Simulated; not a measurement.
# C2H3FSe: a few dozen steps of dynamics

Aim: follow C2H3FSe for 20 steps at constant energy (700 K) and see how far bonds stretch and how energy moves between motion and potential.

Method: PBE/6-31G* with D4 dispersion; program: unnamed code, Gaussian basis.

## (1) Structure used throughout

The geometry comes from an earlier relaxation with PBE0-D4 in a triple-zeta def2 set; it is a stationary point, not always the lowest conformer.

SMILES `CC(F)=[Se]`, 7 atoms, charge 0, spin multiplicity 1.

Atoms are counted from 1 here; the program's logs count them from 0.

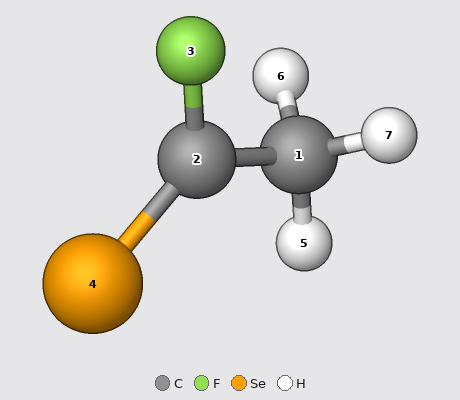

The structure; carbon grey, fluorine green, selenium orange, hydrogen white; atoms are numbered from 1 in the order of the file.

## (2) Dynamics

in.yaml

```yaml
crystal:
  periodic: [false, false, false]
  atoms:
    - {symbol: C, position_ang: [0.141673, 0.673769, -0.054679]}
    - {symbol: C, position_ang: [-0.129992, -0.775614, 0.059133]}
    - {symbol: F, position_ang: [0.580284, -1.310711, 1.048349]}
    - {symbol: Se, position_ang: [-1.205769, -1.765457, -0.903189]}
    - {symbol: H, position_ang: [-0.434639, 1.117006, -0.861096]}
    - {symbol: H, position_ang: [-0.101915, 1.163478, 0.893950]}
    - {symbol: H, position_ang: [1.211559, 0.829428, -0.228267]}
basis:
  gaussian: {orbitals: "6-31G*"}
hamiltonian: {xc: {name: PBE}, dispersion: d4}
md: {timestep: 0.5 fs, n_steps: 20, ensemble: nve, temperature: 700, initial_velocities: maxwell_boltzmann, seed: 908}
```

Command:

```bash
$ dft run in.yaml --threads 2 --pin off --events-out ev --progress --plain --max-ram 4352MiB
```

The program printed (excerpt; [...] marks lines left out):

```text
Functional definition: PBE
  name "PBE"
  cite "Perdew, Burke & Ernzerhof, Phys. Rev. Lett. 77, 3865 (1996) doi:10.1103/PhysRevLett.77.3865"
  parent pbe
[...]
958 factors; their error is unknown
[...]
mean field -70165.71954224 eV, -2578.5426331443 hartree, gradient 4.4e-5 eV, S^2 0.000000; 0 other end points of the search recorded, 0 dependent functions left out
[...]
reference -70165.71956621 eV, -2578.5426340253 hartree; 29, 29 occupied and 57, 57 virtual orbitals, 958 factors
md step     0: t =     0.00 fs  T =   700.0 K  F+E_penalty+E_count = -70165.84843873 eV  E_kin = 0.452410 eV  conserved = -70165.39602874 eV  (28 SCF iters)
[...]
md step     5: t =     2.50 fs  T =   554.9 K  F+E_penalty+E_count = -70165.75264976 eV  E_kin = 0.358654 eV  conserved = -70165.39399558 eV  (33 SCF iters, 3 dispersion substeps)
[...]
md step    10: t =     5.00 fs  T =   579.5 K  F+E_penalty+E_count = -70165.77001133 eV  E_kin = 0.374519 eV  conserved = -70165.39549234 eV  (32 SCF iters, 3 dispersion substeps)
[...]
md step    15: t =     7.50 fs  T =   401.3 K  F+E_penalty+E_count = -70165.65353843 eV  E_kin = 0.259329 eV  conserved = -70165.39420969 eV  (32 SCF iters, 3 dispersion substeps)
[...]
md step    19: t =     9.50 fs  T =   424.8 K  F+E_penalty+E_count = -70165.66917552 eV  E_kin = 0.274517 eV  conserved = -70165.39465845 eV  (33 SCF iters, 3 dispersion substeps)
[...]
md step    20: t =    10.00 fs  T =   451.9 K  F+E_penalty+E_count = -70165.68716433 eV  E_kin = 0.292074 eV  conserved = -70165.39508996 eV  (51 SCF iters, 3 dispersion substeps)
Total energy: -70165.68718892 eV, -2578.5414441817 hartree
Atom 0 at     0.183235     0.770966    -0.038031 Å, force    -1.226511    -1.309881     1.413856 eV/Å
Atom 1 at    -0.060207    -0.760809     0.061655 Å, force    -0.553597     0.106360     0.010678 eV/Å
Atom 2 at     0.624712    -1.312271     1.107902 Å, force    -0.370036     0.411295    -0.815192 eV/Å
Atom 3 at    -1.233003    -1.786037    -0.922368 Å, force     1.250440     1.018603     0.909354 eV/Å
Atom 4 at    -0.390483     1.125007    -0.889122 Å, force    -0.005239     0.369109    -0.304210 eV/Å
Atom 5 at    -0.199713     1.265335     0.923047 Å, force     0.212594    -0.576256    -0.940548 eV/Å
Atom 6 at     1.234712     1.026708    -0.077642 Å, force     0.692350    -0.019232    -0.273939 eV/Å
Dipole moment:     0.202331     0.507828     0.105813 e Å
```

Wall time 32 s (2 threads of Arm Neoverse V1, shared host).

## (3) The trajectory

Step by step, with energies from the first frame:

```csv
time (fs),T (K),potential (meV),conserved (meV),C1–H6 (Å)
0.0,700,0.0,0.00,1.095
0.5,690,6.3,0.13,1.075
1.0,657,28.2,0.64,1.058
1.5,613,57.5,1.35,1.046
2.0,575,82.9,1.91,1.039
2.5,555,95.8,2.03,1.039
3.0,557,94.2,1.68,1.046
3.5,572,83.6,1.11,1.059
4.0,588,73.0,0.63,1.076
4.5,592,70.1,0.45,1.096
5.0,579,78.4,0.54,1.117
5.5,551,97.2,0.80,1.137
6.0,512,122.9,1.12,1.156
6.5,469,150.6,1.42,1.171
7.0,430,175.9,1.66,1.182
7.5,401,194.9,1.82,1.188
8.0,386,205.0,1.89,1.189
8.5,386,205.0,1.86,1.185
9.0,400,195.5,1.69,1.177
9.5,425,179.3,1.37,1.164
10.0,452,161.3,0.94,1.147
```

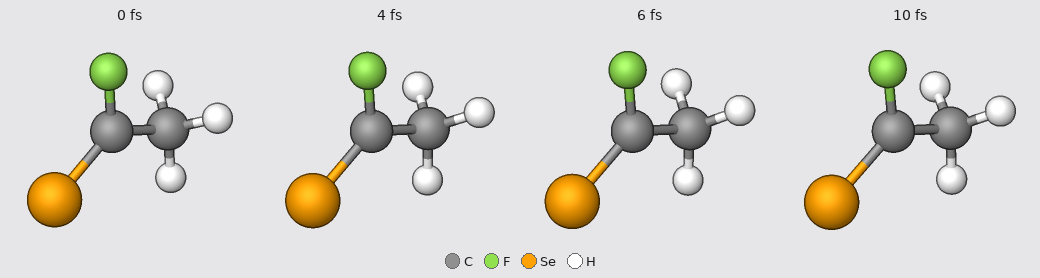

Four frames; sticks are those of the first frame.

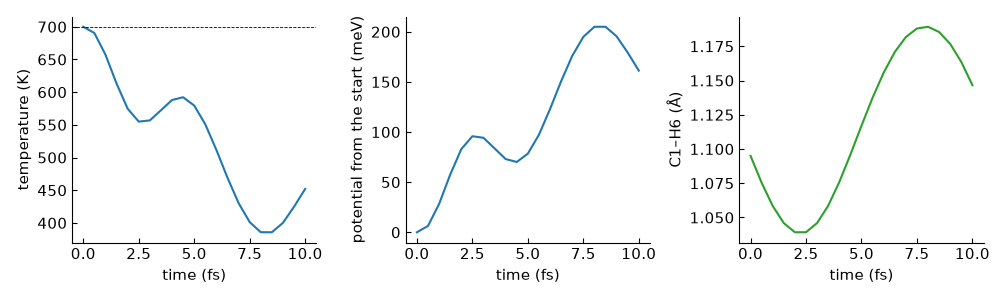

Temperature (the set value dashed), potential energy and the bond that swings most.

Positions (Å) and forces (eV/Å) at 10.0 fs:

```xyz
7

C     0.183    0.771   -0.038   -1.227   -1.310    1.414
C    -0.060   -0.761    0.062   -0.554    0.106    0.011
F     0.625   -1.312    1.108   -0.370    0.411   -0.815
Se   -1.233   -1.786   -0.922    1.250    1.019    0.909
H    -0.390    1.125   -0.889   -0.005    0.369   -0.304
H    -0.200    1.265    0.923    0.213   -0.576   -0.941
H     1.235    1.027   -0.078    0.692   -0.019   -0.274
```

## (4) What came out

```
                              quantity                          value
                                length             20 steps of 0.5 fs
     temperature, first and last frame                     700, 452 K
              temperature, second half  mean 454 K, from 386 to 579 K
                swing of the potential                        205 meV
largest change of the conserved energy                       2.03 meV
                        range of C1–H6               1.039 to 1.189 Å
```

What this shows: From 700 K at the start the temperature swings between 386 and 700 K: with 7 atoms it has no steady value yet; starting near a minimum, about half of the kinetic energy flows into the potential. The conserved energy moves by 2.03 meV, 1.0 % of the potential's swing, so the step is short enough for this stretch. C1–H6 swings most, by 0.15 Å; no bond breaks. A run of 10 fs gives no averages.
